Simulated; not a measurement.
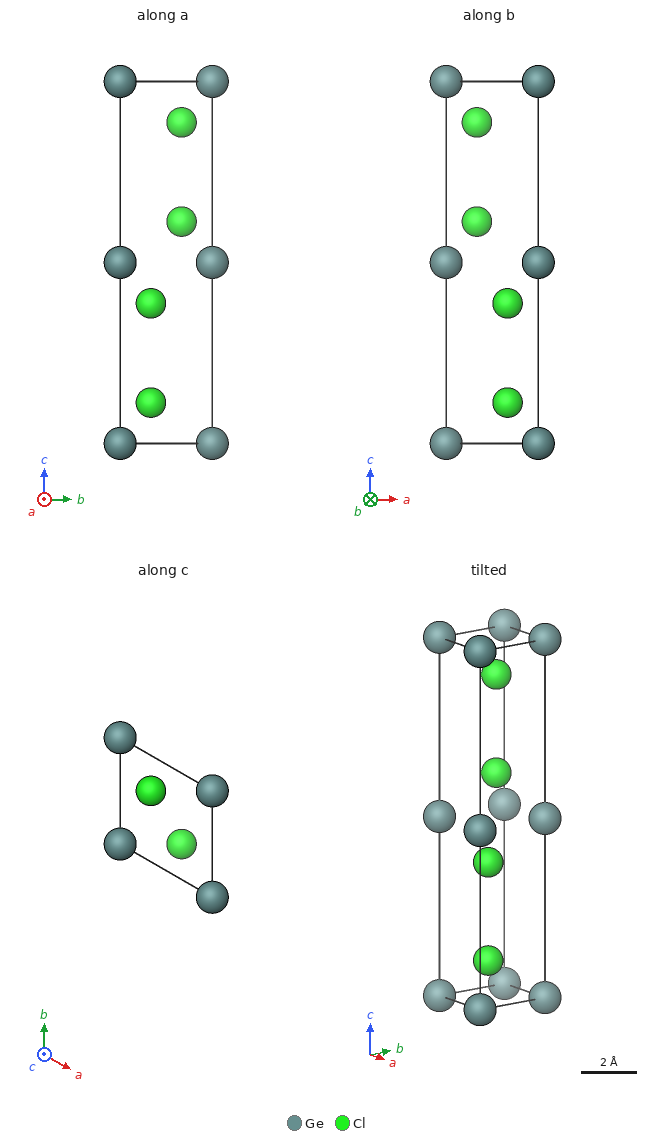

Drawn in the spheres-only manner and seen along the a axis, along the b axis, along the c axis and slightly off an axis. The conventional unit cell is drawn as a box.

Lattice parameters: a = 3.8820 Å, b = 3.8820 Å, c = 13.2114 Å, α = 90.000°, β = 90.000°, γ = 120.000°.

Q: Write the structure as a CIF in P1 with every atom of the cell, with free fractional coordinates to two decimals.

A:
```cif
data_structure
_symmetry_space_group_name_H-M 'P 1'
_symmetry_Int_Tables_number 1
_cell_length_a 3.8820
_cell_length_b 3.8820
_cell_length_c 13.2114
_cell_angle_alpha 90.000
_cell_angle_beta 90.000
_cell_angle_gamma 120.000
_cell_volume 172.42
loop_
_atom_site_label
_atom_site_type_symbol
_atom_site_fract_x
_atom_site_fract_y
_atom_site_fract_z
_atom_site_occupancy
Ge1 Ge 0.00 0.00 0.00 1
Ge2 Ge 0.00 0.00 0.50 1
Cl1 Cl 0.6667 0.3333 0.11 1
Cl2 Cl 0.3333 0.6667 0.89 1
Cl3 Cl 0.6667 0.3333 0.39 1
Cl4 Cl 0.3333 0.6667 0.61 1
```

Provenance: a structure type filled with these elements by a generator (whether the compound takes this form wasn't checked). Earlier steps of the study may have refined or changed the cell and positions. It was set up as input for a calculation with the program.

The r2SCAN single point behind this (6 atoms in its input) was stopped at its time limit after 87 s of wall time on one thread of Arm Neoverse V2, with a peak memory of 1.1 GiB. The command was `dft run input.yaml --threads 1 --pin off --max-ram 2048MiB --backend cpu --events-out ev --progress --plain --runs-dir out`. The host was shared with other jobs. The program was a development build.
